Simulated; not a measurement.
# LaGaO₃: a phonon dispersion with imaginary modes

LaGaO₃, cubic, space group Pm3̄m (No. 221), with a = 3.865 Å. The plot shows phonons computed with PBEsol by linear response on a 4 × 4 × 4 mesh of wavevectors (a plane-wave cutoff of 420 eV and 8 × 8 × 8 k-points), at the computed lattice constants.

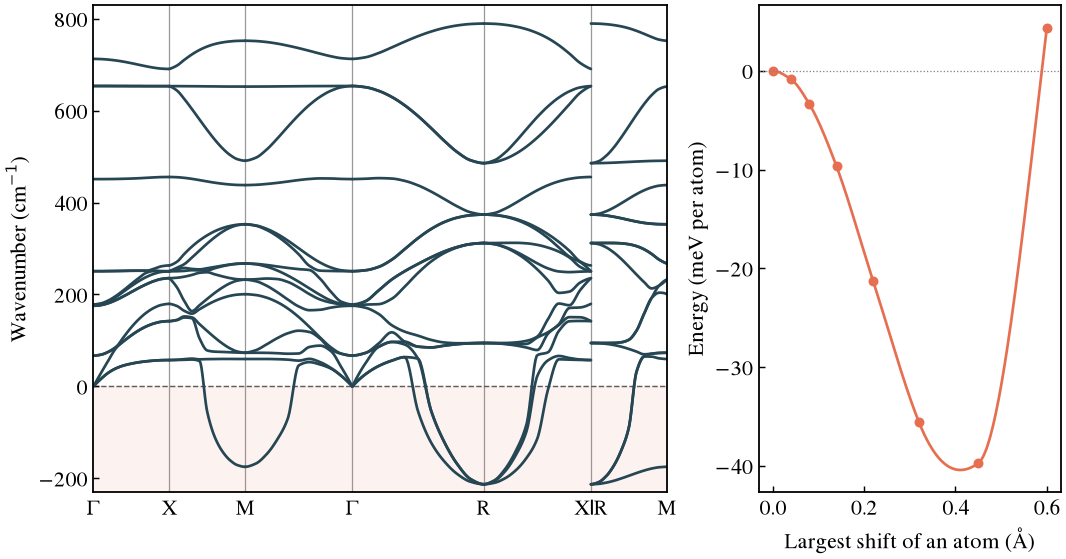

What lies below zero in the plot are imaginary frequencies. Three branches dip below zero; the softest mode has 213i cm⁻¹, at R. A static lattice of this kind isn't a minimum of the energy with PBEsol: displacing the atoms along the softest mode lowers it. In it O has 100 % of the kinetic energy. The right-hand panel shows the energy as the atoms are moved along this pattern in the fixed cell: it falls to −39.7 meV per atom at a shift of about 0.45 Å and then rises again, one side of a double well. Interpolated over the whole Brillouin zone, roughly 5 % of the modes are imaginary.

The structure is taken as given: this run doesn't tell whether it is the form that the compound takes at room conditions.

The run (DFPT phonons, PBEsol, LaGaO3, 5 atoms, k-mesh 8×8×8, cutoff 420 eV, q-mesh 4×4×4) took 13 min on 4 threads of Arm Neoverse V1, shared host.
